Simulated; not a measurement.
# The gap of ZrO₂ as spectra show it

ZrO₂ in the orthorhombic space group Pca2₁; a = 5.260 Å, b = 5.068 Å and c = 5.077 Å. A PBEsol calculation by the program (a plane-wave cutoff of 420 eV and 4 × 6 × 6 k-points); the density of states was taken on 8 × 8 × 8 k-points. Each shell's density of states is weighted with its atomic cross section and its angular factor (linearly polarised light, analyser at 10°) and broadened (Gaussian of 0.35 eV, Lorentzian of 0.2 eV growing by 0.03 eV per eV of depth). The inverse spectrum is the broadened density of empty states without matrix elements.

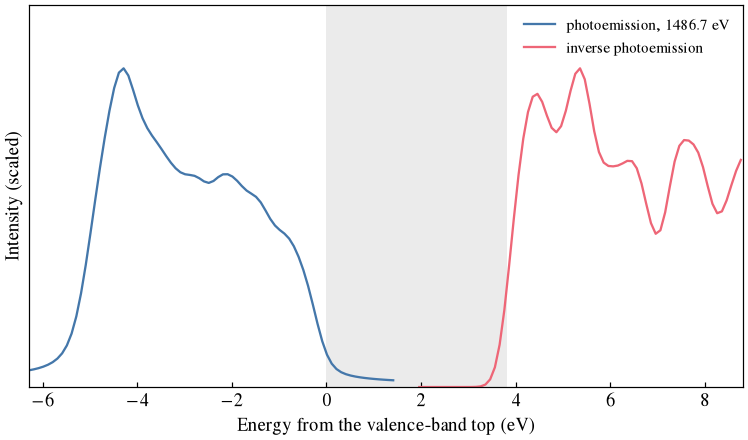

The levels leave a gap of 3.8 eV (shaded). Read at a tenth of each curve's maximum in the plot, the two spectra stand 3.6 eV apart: broadening carries the inverse edge 0.2 eV into the gap. By the density of states the highest filled states are nearly all O 2p (93 %); the lowest empty ones are mostly Zr 4d (84 %) with O 2p (11 %). Weighted with their cross sections, the filled states in the plot are mainly Zr 4d (62 %) with O 2p (26 %).

PBEsol as a rule gives too small a gap. ZrO₂ normally takes another structure (P2₁/c).

Cost of the run (SCF, bands and DOS, PBEsol, ZrO2, 12 atoms, k-mesh 4×6×6, cutoff 420 eV, dense mesh 8×8×8): 40 s of wall time on 4 threads of Intel Xeon Platinum 8488C (Sapphire Rapids), shared host.
